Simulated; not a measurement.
# CoCO (doublet): PBE, r2SCAN, PBE0, B3LYP, wB97M-V, B2PLYP, RPA-PBE over vertical spin and charge gaps, def2-SVP

Aim: run CoCO (doublet) with these functionals over vertical spin and charge gaps, and hold them against the top wave-function level at the same points.

Method: def2-SVP, all electrons in the functionals, frozen cores in the correlation of double hybrids and RPA; program: unnamed code, Gaussian basis.

Plan: PBE, r2SCAN, PBE0, B3LYP, wB97M-V, B2PLYP, RPA-PBE, at charge 0, doublet; charge 0, quartet; charge 1, singlet; charge 1, triplet.

5 further runs of the same task are left out: 5 set aside as unsound or not needed.

## 1. What is computed

The geometry is a PBE0/def2-TZVP stationary point (not a proven minimum).

3 atoms, charge 0, spin multiplicity 2.

Atoms are counted from 1 here; the program's logs count them from 0.

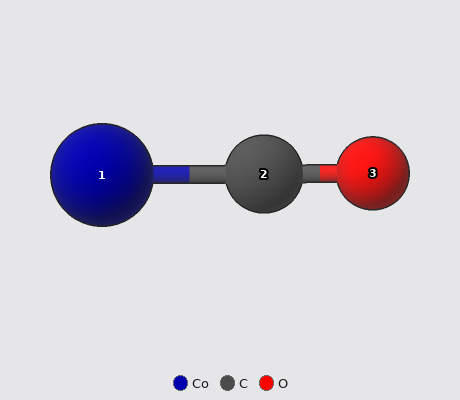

The geometry (cobalt blue, carbon dark grey, oxygen red); atoms are numbered from 1 in the order of the file.

No dispersion term is added; wB97M-V holds VV10 nonlocal correlation. B3LYP takes the VWN-RPA correlation.

The geometry shown and the zero of energy belong to the point charge 0, doublet. The yardstick, UCCSD(T), and other wave-function levels (R restricted, U unrestricted, valence and pair active spaces) come from earlier runs.

## 2. PBE, charge 0, doublet

Input file in.yaml:

```yaml
crystal:
  periodic: [false, false, false]
  atoms:
    - {symbol: Co, position_ang: [0.000000, 0.000000, 1.518567]}
    - {symbol: C, position_ang: [0.000000, 0.000000, -0.186833]}
    - {symbol: O, position_ang: [0.000000, 0.000000, -1.331733]}
basis:
  gaussian: {orbitals: def2-SVP}
magnetization: {spin_polarized: true, initial_magnetization: 1}
hamiltonian: {xc: {name: PBE}}
output: {orbitals: {seedname: orbitals}}
```

Started as:

```sh
> dft run in.yaml --threads 1 --pin off --events-out ev --progress --plain --max-ram 4096MiB --backend cpu
```

Log, cut to the lines that bear on the results:

```text
Functional definition: PBE
  name "PBE"
  cite "Perdew, Burke & Ernzerhof, Phys. Rev. Lett. 77, 3865 (1996) doi:10.1103/PhysRevLett.77.3865"
  parent pbe
[...]
687 factors; their error is unknown
[...]
mean field -40693.15496147 eV, -1495.4458620228 hartree, gradient 2.5e-5 eV, S^2 0.841233; 6 other end points of the search recorded, 0 dependent functions left out
reference -40693.15500277 eV, -1495.4458635406 hartree; 21, 20 occupied and 38, 39 virtual orbitals, 687 factors
Total energy: -40693.15500277 eV, -1495.4458635406 hartree
```

It took 7 s on 1 thread of AMD EPYC 7R13, shared host.

From the report: ⟨S²⟩ of the determinant 0.841 (pure doublet: 0.75).

## 3. PBE, charge 0, quartet

Changes to in.yaml since step 2:

```diff
@@ -8,3 +8,3 @@
   gaussian: {orbitals: def2-SVP}
-magnetization: {spin_polarized: true, initial_magnetization: 1}
+magnetization: {spin_polarized: true, initial_magnetization: 3}
 hamiltonian: {xc: {name: PBE}}
```

Launched as before.

Log, cut to the lines that bear on the results:

```text
Functional definition: PBE
  name "PBE"
  cite "Perdew, Burke & Ernzerhof, Phys. Rev. Lett. 77, 3865 (1996) doi:10.1103/PhysRevLett.77.3865"
  parent pbe
[...]
687 factors; their error is unknown
[...]
mean field -40692.22675940 eV, -1495.4117512261 hartree, gradient 2.0e-5 eV, S^2 3.788253; 7 other end points of the search recorded, 0 dependent functions left out
reference -40692.22680713 eV, -1495.4117529799 hartree; 22, 19 occupied and 37, 40 virtual orbitals, 687 factors
Total energy: -40692.22680713 eV, -1495.4117529799 hartree
```

It took 13 s on 1 thread of AMD EPYC 7R13, shared host.

From the report: ⟨S²⟩ of the determinant 3.788 (pure quartet: 3.75).

From charge 0, doublet: +21.4 kcal/mol.

## 4. PBE, charge 1, singlet

Changes to in.yaml since step 3:

```diff
@@ -8,3 +8,4 @@
   gaussian: {orbitals: def2-SVP}
-magnetization: {spin_polarized: true, initial_magnetization: 3}
+total_charge: 1
+magnetization: {spin_polarized: true, initial_magnetization: 0}
 hamiltonian: {xc: {name: PBE}}
```

Same command.

Log, cut to the lines that bear on the results:

```text
Functional definition: PBE
  name "PBE"
  cite "Perdew, Burke & Ernzerhof, Phys. Rev. Lett. 77, 3865 (1996) doi:10.1103/PhysRevLett.77.3865"
  parent pbe
[...]
687 factors; their error is unknown
[...]
mean field -40685.23913028 eV, -1495.1549605922 hartree, gradient 1.7e-6 eV, S^2 1.000193; 19 other end points of the search recorded, 0 dependent functions left out
reference -40685.23915350 eV, -1495.1549614455 hartree; 20, 20 occupied and 39, 39 virtual orbitals, 687 factors
Total energy: -40685.23915350 eV, -1495.1549614455 hartree
```

It took 19 s on 1 thread of AMD EPYC 7R13, shared host.

From the report: ⟨S²⟩ of the determinant 1.000 (pure singlet: 0.00). The determinant is far from a pure spin state, so its energy mixes those of several spin states (harmless only where they are near-degenerate, as at dissociation).

From charge 0, doublet: +182.5 kcal/mol.

## 5. PBE, charge 1, triplet

Changes to in.yaml since step 4:

```diff
@@ -9,3 +9,3 @@
 total_charge: 1
-magnetization: {spin_polarized: true, initial_magnetization: 0}
+magnetization: {spin_polarized: true, initial_magnetization: 2}
 hamiltonian: {xc: {name: PBE}}
```

Launched as before.

Log, cut to the lines that bear on the results:

```text
Functional definition: PBE
  name "PBE"
  cite "Perdew, Burke & Ernzerhof, Phys. Rev. Lett. 77, 3865 (1996) doi:10.1103/PhysRevLett.77.3865"
  parent pbe
[...]
687 factors; their error is unknown
[...]
mean field -40685.87676247 eV, -1495.1783931430 hartree, gradient 4.2e-5 eV, S^2 2.013614; 11 other end points of the search recorded, 0 dependent functions left out
reference -40685.87678803 eV, -1495.1783940825 hartree; 21, 19 occupied and 38, 40 virtual orbitals, 687 factors
Total energy: -40685.87678803 eV, -1495.1783940825 hartree
```

It took 7.5 s on 1 thread of AMD EPYC 7R13, shared host.

From the report: ⟨S²⟩ of the determinant 2.014 (pure triplet: 2.00).

From charge 0, doublet: +167.8 kcal/mol.

## 6. r2SCAN, charge 0, doublet

Input file in.yaml:

```yaml
crystal:
  periodic: [false, false, false]
  atoms:
    - {symbol: Co, position_ang: [0.000000, 0.000000, 1.518567]}
    - {symbol: C, position_ang: [0.000000, 0.000000, -0.186833]}
    - {symbol: O, position_ang: [0.000000, 0.000000, -1.331733]}
basis:
  gaussian: {orbitals: def2-SVP}
magnetization: {spin_polarized: true, initial_magnetization: 1}
hamiltonian: {xc: {name: r2SCAN}}
output: {forces: true}
```

The command is unchanged.

Log:

```text
Functional definition: r2SCAN
  name "r2SCAN"
  cite "Furness, Kaplan, Ning, Perdew & Sun, J. Phys. Chem. Lett. 11, 8208 (2020) doi:10.1021/acs.jpclett.0c02405"
  cite "Furness, Kaplan, Ning, Perdew & Sun, J. Phys. Chem. Lett. 11, 9248 (2020) doi:10.1021/acs.jpclett.0c03077"
  parent r2scan
  parameter k0 = 0.174
  parameter k1 = 0.065
  parameter a1 = 4.9479
  exchange = r2scan_x(k0 = k0, k1 = k1, a1 = a1)
  correlation = r2scan_c
687 factors; their error is unknown
mean field evaluation 1: about -40685.9223 eV, gradient 6.6e1 eV
mean field evaluation 2: about -40264.5684 eV, gradient 1.7e2 eV
mean field evaluation 4: about -40546.1768 eV, gradient 1.9e2 eV
mean field evaluation 8: about -40700.3771 eV, gradient 1.7e0 eV
mean field evaluation 16: about -40700.5489 eV, gradient 1.8e-5 eV
mean field evaluation 32: about -40699.5736 eV, gradient 5.0e0 eV
mean field evaluation 64: about -40700.4926 eV, gradient 2.9e0 eV
mean field -40700.54886240 eV, -1495.7175828701 hartree, gradient 1.8e-5 eV, S^2 1.113217; 7 other end points of the search recorded, 0 dependent functions left out
the calculation of the forces begins
reference -40700.54888743 eV, -1495.7175837903 hartree; 21, 20 occupied and 38, 39 virtual orbitals, 687 factors
Total energy: -40700.54888743 eV, -1495.7175837903 hartree
Atom 0 at     0.000000     0.000000     1.518567 Å, force     0.000000    -0.000000    -0.725739 eV/Å
Atom 1 at     0.000000     0.000000    -0.186833 Å, force    -0.000000     0.000000     2.548658 eV/Å
Atom 2 at     0.000000     0.000000    -1.331733 Å, force     0.000000    -0.000000    -1.822920 eV/Å
Dipole moment:    -0.000000     0.000000     0.572520 e Å
```

It took 15 s on 1 thread of AMD EPYC 7R13, shared host.

From the report: ⟨S²⟩ of the determinant 1.113 (pure doublet: 0.75).

## 7. r2SCAN, charge 0, quartet

Changes to in.yaml since step 6:

```diff
@@ -8,3 +8,3 @@
   gaussian: {orbitals: def2-SVP}
-magnetization: {spin_polarized: true, initial_magnetization: 1}
+magnetization: {spin_polarized: true, initial_magnetization: 3}
 hamiltonian: {xc: {name: r2SCAN}}
```

The command is unchanged.

Log:

```text
Functional definition: r2SCAN
  name "r2SCAN"
  cite "Furness, Kaplan, Ning, Perdew & Sun, J. Phys. Chem. Lett. 11, 8208 (2020) doi:10.1021/acs.jpclett.0c02405"
  cite "Furness, Kaplan, Ning, Perdew & Sun, J. Phys. Chem. Lett. 11, 9248 (2020) doi:10.1021/acs.jpclett.0c03077"
  parent r2scan
  parameter k0 = 0.174
  parameter k1 = 0.065
  parameter a1 = 4.9479
  exchange = r2scan_x(k0 = k0, k1 = k1, a1 = a1)
  correlation = r2scan_c
687 factors; their error is unknown
mean field evaluation 1: about -40692.2811 eV, gradient 3.8e1 eV
mean field evaluation 2: about -40669.5577 eV, gradient 8.7e1 eV
mean field evaluation 4: about -40697.5310 eV, gradient 2.8e1 eV
mean field evaluation 8: about -40700.1305 eV, gradient 2.2e-1 eV
mean field evaluation 16: about -40700.1103 eV, gradient 6.1e-4 eV
mean field evaluation 32: about -40697.9794 eV, gradient 1.7e1 eV
mean field evaluation 64: about -40697.3702 eV, gradient 1.4e1 eV
mean field -40700.11028864 eV, -1495.7014655821 hartree, gradient 3.2e-5 eV, S^2 3.798321; 6 other end points of the search recorded, 0 dependent functions left out
the calculation of the forces begins
reference -40700.11031286 eV, -1495.7014664722 hartree; 22, 19 occupied and 37, 40 virtual orbitals, 687 factors
Total energy: -40700.11031286 eV, -1495.7014664722 hartree
Atom 0 at     0.000000     0.000000     1.518567 Å, force     0.000000    -0.000000     2.514804 eV/Å
Atom 1 at     0.000000     0.000000    -0.186833 Å, force    -0.000000     0.000000    -1.203168 eV/Å
Atom 2 at     0.000000     0.000000    -1.331733 Å, force     0.000000    -0.000000    -1.311636 eV/Å
Dipole moment:    -0.000000     0.000000     0.030511 e Å
```

Wall time 13 s (1 thread of AMD EPYC 7R13, shared host).

From the report: ⟨S²⟩ of the determinant 3.798 (pure quartet: 3.75).

From charge 0, doublet: +10.1 kcal/mol.

## 8. r2SCAN, charge 1, singlet

Changes to in.yaml since step 7:

```diff
@@ -8,3 +8,4 @@
   gaussian: {orbitals: def2-SVP}
-magnetization: {spin_polarized: true, initial_magnetization: 3}
+total_charge: 1
+magnetization: {spin_polarized: true, initial_magnetization: 0}
 hamiltonian: {xc: {name: r2SCAN}}
```

Launched as before.

Log:

```text
Functional definition: r2SCAN
  name "r2SCAN"
  cite "Furness, Kaplan, Ning, Perdew & Sun, J. Phys. Chem. Lett. 11, 8208 (2020) doi:10.1021/acs.jpclett.0c02405"
  cite "Furness, Kaplan, Ning, Perdew & Sun, J. Phys. Chem. Lett. 11, 9248 (2020) doi:10.1021/acs.jpclett.0c03077"
  parent r2scan
  parameter k0 = 0.174
  parameter k1 = 0.065
  parameter a1 = 4.9479
  exchange = r2scan_x(k0 = k0, k1 = k1, a1 = a1)
  correlation = r2scan_c
687 factors; their error is unknown
mean field evaluation 1: about -40668.4032 eV, gradient 8.7e1 eV
mean field evaluation 2: about -40216.2124 eV, gradient 2.1e2 eV
mean field evaluation 4: about -40576.4000 eV, gradient 1.5e2 eV
mean field evaluation 8: about -40690.9331 eV, gradient 9.8e-2 eV
mean field evaluation 16: about -40692.7781 eV, gradient 2.9e-5 eV
mean field evaluation 32: about -40692.7822 eV, gradient 6.9e-4 eV
mean field evaluation 64: about -40692.2860 eV, gradient 2.8e0 eV
mean field evaluation 96: about -40692.7822 eV, gradient 3.8e-6 eV
mean field evaluation 128: about -40692.7822 eV, gradient 1.9e-6 eV
mean field evaluation 160: about -40692.3237 eV, gradient 4.8e0 eV
mean field -40692.78223951 eV, -1495.4321647437 hartree, gradient 3.8e-6 eV, S^2 1.006521; 15 other end points of the search recorded, 0 dependent functions left out
the calculation of the forces begins
reference -40692.78224745 eV, -1495.4321650352 hartree; 20, 20 occupied and 39, 39 virtual orbitals, 687 factors
Total energy: -40692.78224745 eV, -1495.4321650352 hartree
Atom 0 at     0.000000     0.000000     1.518567 Å, force     0.000000    -0.000000     1.655636 eV/Å
Atom 1 at     0.000000     0.000000    -0.186833 Å, force    -0.000000     0.000000    -2.682867 eV/Å
Atom 2 at     0.000000     0.000000    -1.331733 Å, force     0.000000    -0.000000     1.027231 eV/Å
Dipole moment:    -0.000000     0.000000     0.941201 e Å
```

It took 49 s on 1 thread of AMD EPYC 7R13, shared host.

From the report: ⟨S²⟩ of the determinant 1.007 (pure singlet: 0.00). The determinant is far from a pure spin state, so its energy mixes those of several spin states (harmless only where they are near-degenerate, as at dissociation).

From charge 0, doublet: +179.1 kcal/mol.

## 9. r2SCAN, charge 1, triplet

Changes to in.yaml since step 8:

```diff
@@ -9,4 +9,3 @@
 total_charge: 1
-magnetization: {spin_polarized: true, initial_magnetization: 0}
+magnetization: {spin_polarized: true, initial_magnetization: 2}
 hamiltonian: {xc: {name: r2SCAN}}
-output: {forces: true}
```

The command is unchanged.

Log, cut to the lines that bear on the results:

```text
Functional definition: r2SCAN
  name "r2SCAN"
  cite "Furness, Kaplan, Ning, Perdew & Sun, J. Phys. Chem. Lett. 11, 8208 (2020) doi:10.1021/acs.jpclett.0c02405"
  cite "Furness, Kaplan, Ning, Perdew & Sun, J. Phys. Chem. Lett. 11, 9248 (2020) doi:10.1021/acs.jpclett.0c03077"
  parent r2scan
[...]
687 factors; their error is unknown
[...]
mean field -40693.70052977 eV, -1495.4659112881 hartree, gradient 2.5e-5 eV, S^2 2.013176; 1 other end points of the search recorded, 0 dependent functions left out
reference -40693.70053689 eV, -1495.4659115498 hartree; 21, 19 occupied and 38, 40 virtual orbitals, 687 factors
Total energy: -40693.70053689 eV, -1495.4659115498 hartree
```

It took 3.7 s on 1 thread of AMD EPYC 7R13, shared host.

From the report: ⟨S²⟩ of the determinant 2.013 (pure triplet: 2.00).

From charge 0, doublet: +157.9 kcal/mol.

## 10. PBE0, charge 0, doublet

Changes to in.yaml since step 9:

```diff
@@ -8,4 +8,4 @@
   gaussian: {orbitals: def2-SVP}
-total_charge: 1
-magnetization: {spin_polarized: true, initial_magnetization: 2}
-hamiltonian: {xc: {name: r2SCAN}}
+magnetization: {spin_polarized: true, initial_magnetization: 1}
+hamiltonian: {xc: {name: PBE0}}
+output: {forces: true, orbitals: {seedname: orbitals}}
```

Same command.

Log:

```text
Functional definition: PBE0
  name "PBE0"
  cite "Adamo & Barone, J. Chem. Phys. 110, 6158 (1999) doi:10.1063/1.478522"
  cite "Perdew, Burke & Ernzerhof, Phys. Rev. Lett. 77, 3865 (1996) doi:10.1103/PhysRevLett.77.3865"
  parent pbe
  parameter a = 0.25
  parameter kappa = 0.804
  parameter beta = 0.06672455060314922
  exchange = (1 - a)*pbe_x(kappa = kappa, mu = beta*pi^2/3) + a*exact_x
  correlation = pbe_c(beta = beta)
606 factors; integrals over basis functions are off by at most 9.5e-4 eV
mean field evaluation 1: about -40677.0739 eV, gradient 6.7e1 eV
mean field evaluation 2: about -40259.5076 eV, gradient 2.1e2 eV
mean field evaluation 4: about -40683.0895 eV, gradient 4.7e1 eV
mean field evaluation 8: about -40690.5590 eV, gradient 3.5e0 eV
mean field evaluation 16: about -40690.7233 eV, gradient 2.8e-1 eV
mean field evaluation 32: about -40690.2944 eV, gradient 5.2e0 eV
mean field evaluation 64: about -40691.7087 eV, gradient 3.8e0 eV
mean field -40692.36490455 eV, -1495.4168279667 hartree, gradient 2.3e-5 eV, S^2 1.237395; 6 other end points of the search recorded, 0 dependent functions left out
the calculation of the forces begins
reference -40692.36493946 eV, -1495.4168292495 hartree; 21, 20 occupied and 38, 39 virtual orbitals, 606 factors
Total energy: -40692.36493946 eV, -1495.4168292495 hartree
Atom 0 at     0.000000     0.000000     1.518567 Å, force    -0.000000    -0.000000    -0.091978 eV/Å
Atom 1 at     0.000000     0.000000    -0.186833 Å, force     0.000000     0.000000     0.697446 eV/Å
Atom 2 at     0.000000     0.000000    -1.331733 Å, force    -0.000000    -0.000000    -0.605469 eV/Å
Dipole moment:    -0.000000     0.000000     0.459797 e Å
```

Run time: 8 s. Hardware: 1 thread of AMD EPYC 7R13, shared host.

From the report: ⟨S²⟩ of the determinant 1.237 (pure doublet: 0.75).

## 11. PBE0, charge 0, quartet

Changes to in.yaml since step 10:

```diff
@@ -8,3 +8,3 @@
   gaussian: {orbitals: def2-SVP}
-magnetization: {spin_polarized: true, initial_magnetization: 1}
+magnetization: {spin_polarized: true, initial_magnetization: 3}
 hamiltonian: {xc: {name: PBE0}}
```

Launched as before.

Log:

```text
Functional definition: PBE0
  name "PBE0"
  cite "Adamo & Barone, J. Chem. Phys. 110, 6158 (1999) doi:10.1063/1.478522"
  cite "Perdew, Burke & Ernzerhof, Phys. Rev. Lett. 77, 3865 (1996) doi:10.1103/PhysRevLett.77.3865"
  parent pbe
  parameter a = 0.25
  parameter kappa = 0.804
  parameter beta = 0.06672455060314922
  exchange = (1 - a)*pbe_x(kappa = kappa, mu = beta*pi^2/3) + a*exact_x
  correlation = pbe_c(beta = beta)
606 factors; integrals over basis functions are off by at most 9.5e-4 eV
mean field evaluation 1: about -40685.3796 eV, gradient 3.6e1 eV
mean field evaluation 2: about -40667.6485 eV, gradient 8.0e1 eV
mean field evaluation 4: about -40691.5919 eV, gradient 8.1e0 eV
mean field evaluation 8: about -40691.8376 eV, gradient 4.0e-1 eV
mean field evaluation 16: about -40691.9805 eV, gradient 1.5e-3 eV
mean field evaluation 32: about -40691.9805 eV, gradient 1.2e-5 eV
mean field -40691.98051388 eV, -1495.4027018700 hartree, gradient 1.2e-5 eV, S^2 3.815627; 4 other end points of the search recorded, 0 dependent functions left out
the calculation of the forces begins
reference -40691.98054945 eV, -1495.4027031773 hartree; 22, 19 occupied and 37, 40 virtual orbitals, 606 factors
Total energy: -40691.98054945 eV, -1495.4027031773 hartree
Atom 0 at     0.000000     0.000000     1.518567 Å, force    -0.000000    -0.000000     2.892154 eV/Å
Atom 1 at     0.000000     0.000000    -0.186833 Å, force     0.000000     0.000000    -2.670526 eV/Å
Atom 2 at     0.000000     0.000000    -1.331733 Å, force    -0.000000    -0.000000    -0.221627 eV/Å
Dipole moment:    -0.000000     0.000000    -0.033693 e Å
```

It took 8.5 s on 1 thread of AMD EPYC 7R13, shared host.

From the report: ⟨S²⟩ of the determinant 3.816 (pure quartet: 3.75).

From charge 0, doublet: +8.9 kcal/mol.

Orbitals, density, ELF and potential are computed afterwards from the orbital file.

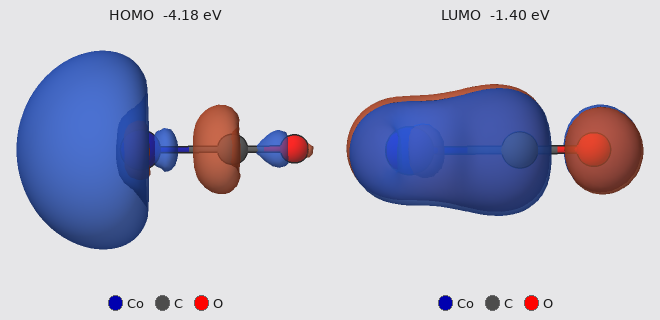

Frontier orbitals at PBE0/def2-SVP (alpha spin); each surface holds 70 % of the orbital's density, blue and red mark the sign.

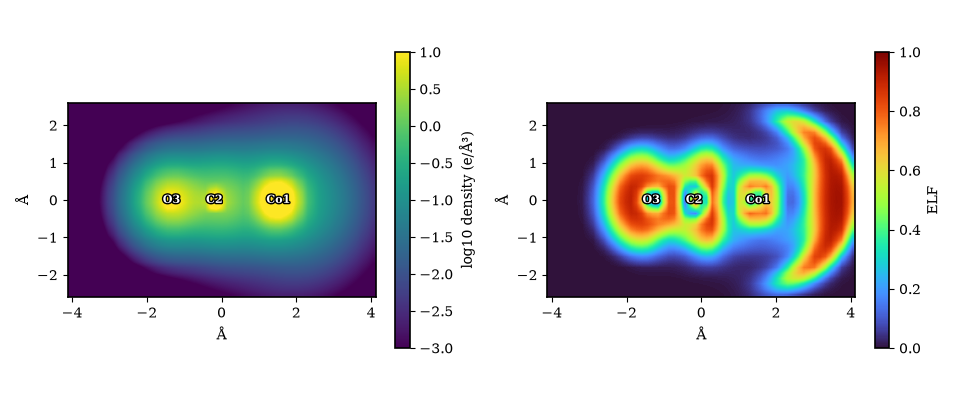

Density (left) and ELF (right) in a plane through or near 3 of the atoms.

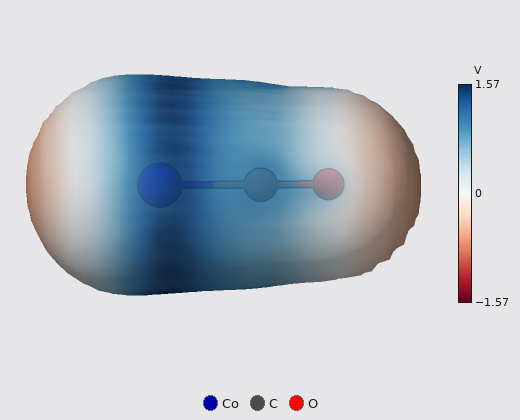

Electrostatic potential on the surface of density 0.002 e/bohr³; red is low, blue high. It runs from -0.61 V near O3 to 1.57 V near Co1.

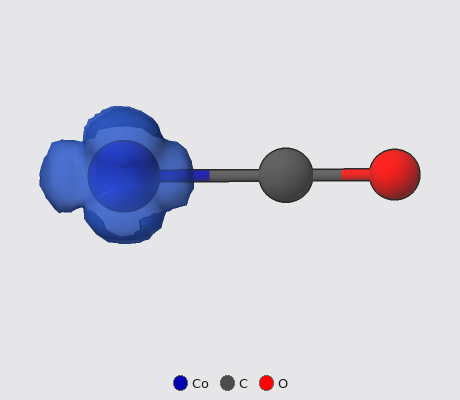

Spin density at ±0.3 e/Å³ (alpha excess blue, beta excess red).

## 12. PBE0, charge 1, singlet

Changes to in.yaml since step 11:

```diff
@@ -8,3 +8,4 @@
   gaussian: {orbitals: def2-SVP}
-magnetization: {spin_polarized: true, initial_magnetization: 3}
+total_charge: 1
+magnetization: {spin_polarized: true, initial_magnetization: 0}
 hamiltonian: {xc: {name: PBE0}}
```

Same command.

Log:

```text
Functional definition: PBE0
  name "PBE0"
  cite "Adamo & Barone, J. Chem. Phys. 110, 6158 (1999) doi:10.1063/1.478522"
  cite "Perdew, Burke & Ernzerhof, Phys. Rev. Lett. 77, 3865 (1996) doi:10.1103/PhysRevLett.77.3865"
  parent pbe
  parameter a = 0.25
  parameter kappa = 0.804
  parameter beta = 0.06672455060314922
  exchange = (1 - a)*pbe_x(kappa = kappa, mu = beta*pi^2/3) + a*exact_x
  correlation = pbe_c(beta = beta)
606 factors; integrals over basis functions are off by at most 9.5e-4 eV
mean field evaluation 1: about -40661.7308 eV, gradient 8.5e1 eV
mean field evaluation 2: about -40212.3482 eV, gradient 2.2e2 eV
mean field evaluation 4: about -40648.4132 eV, gradient 1.0e2 eV
mean field evaluation 8: about -40683.2592 eV, gradient 5.2e-1 eV
mean field evaluation 16: about -40683.5572 eV, gradient 2.1e0 eV
mean field evaluation 32: about -40685.0371 eV, gradient 5.2e-1 eV
mean field evaluation 64: about -40685.0374 eV, gradient 2.8e-1 eV
mean field -40685.03789060 eV, -1495.1475651704 hartree, gradient 5.8e-10 eV, S^2 1.002368; 10 other end points of the search recorded, 0 dependent functions left out
the calculation of the forces begins
reference -40685.03790668 eV, -1495.1475657614 hartree; 20, 20 occupied and 39, 39 virtual orbitals, 606 factors
Total energy: -40685.03790668 eV, -1495.1475657614 hartree
Atom 0 at     0.000000     0.000000     1.518567 Å, force    -0.000000    -0.000000     2.597590 eV/Å
Atom 1 at     0.000000     0.000000    -0.186833 Å, force     0.000000     0.000000    -4.820910 eV/Å
Atom 2 at     0.000000     0.000000    -1.331733 Å, force    -0.000000    -0.000000     2.223320 eV/Å
Dipole moment:    -0.000000     0.000000     0.885598 e Å
```

Run time: 23 s. Hardware: 1 thread of AMD EPYC 7R13, shared host.

From the report: ⟨S²⟩ of the determinant 1.002 (pure singlet: 0.00). The determinant is far from a pure spin state, so its energy mixes those of several spin states (harmless only where they are near-degenerate, as at dissociation).

From charge 0, doublet: +169.0 kcal/mol.

## 13. PBE0, charge 1, triplet

Changes to in.yaml since step 12:

```diff
@@ -9,4 +9,4 @@
 total_charge: 1
-magnetization: {spin_polarized: true, initial_magnetization: 0}
+magnetization: {spin_polarized: true, initial_magnetization: 2}
 hamiltonian: {xc: {name: PBE0}}
-output: {forces: true, orbitals: {seedname: orbitals}}
+output: {orbitals: {seedname: orbitals}}
```

Launched as before.

Log, cut to the lines that bear on the results:

```text
Functional definition: PBE0
  name "PBE0"
  cite "Adamo & Barone, J. Chem. Phys. 110, 6158 (1999) doi:10.1063/1.478522"
  cite "Perdew, Burke & Ernzerhof, Phys. Rev. Lett. 77, 3865 (1996) doi:10.1103/PhysRevLett.77.3865"
  parent pbe
[...]
606 factors; integrals over basis functions are off by at most 9.5e-4 eV
[...]
mean field -40685.79115933 eV, -1495.1752472858 hartree, gradient 3.8e-5 eV, S^2 2.016185; 2 other end points of the search recorded, 0 dependent functions left out
reference -40685.79117712 eV, -1495.1752479395 hartree; 21, 19 occupied and 38, 40 virtual orbitals, 606 factors
Total energy: -40685.79117712 eV, -1495.1752479395 hartree
```

Run time: 2.7 s. Hardware: 1 thread of AMD EPYC 7R13, shared host.

From the report: ⟨S²⟩ of the determinant 2.016 (pure triplet: 2.00).

From charge 0, doublet: +151.6 kcal/mol.

(Part 1 of 3 ends here.)
